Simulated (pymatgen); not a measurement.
# ZnCo₂O₄: X-ray and neutron lines compared

ZnCo₂O₄ in the orthorhombic space group Imma; a = 5.894 Å, b = 5.929 Å and c = 8.559 Å (computed by DFT). Both patterns were computed from this one structure by kinematic theory, for X-rays of 0.5 Å and neutrons of 2.41 Å (nuclear scattering alone). The axis d doesn’t depend on the wavelength, so lines of the same planes stand at the same place.

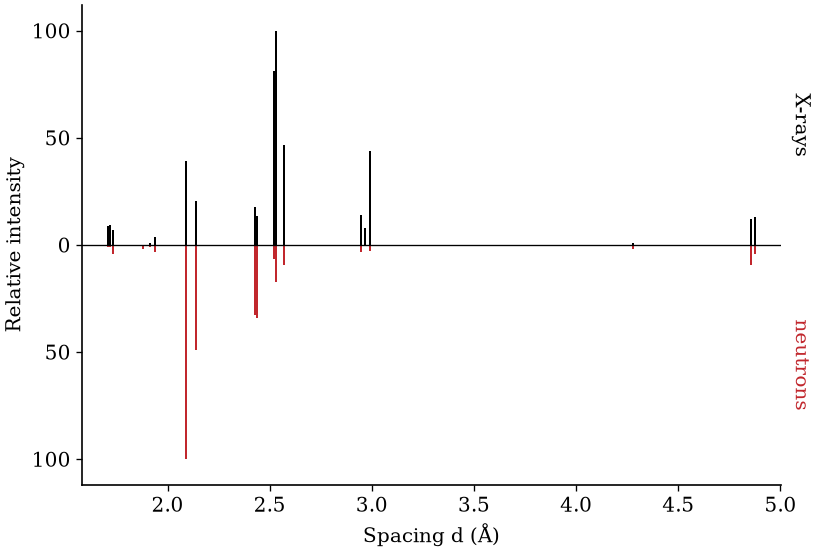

In the range that both cover, (121) (d = 2.530 Å) is the strongest line with X-rays and (220) (d = 2.090 Å) with neutrons. (220) goes from 39 % with X-rays to 100 % with neutrons. (121) goes from 100 % with X-rays to 17 % with neutrons. X-rays scatter from electrons, so Zn with 30 of them outweighs O with 8, and the atoms' scattering falls off towards small d. Neutrons scatter from nuclei, without such a fall-off, and with scattering lengths that have nothing to do with the number of electrons: 5.7 fm for Zn, 2.5 fm for Co and 5.8 fm for O. Both patterns are scaled to their strongest line in the range shown; lines under about 1 % are missing. The structure is taken as given: this run doesn't tell whether it is the form that the compound takes at room conditions.

What the underlying runs cost (pymatgen, ZnCo2O4), all on 1 thread of Arm Neoverse V1, shared host:

| run | wall time |
| --- | --- |
| X-ray powder pattern | 1.7 s |
| neutron powder pattern | 1.5 s |
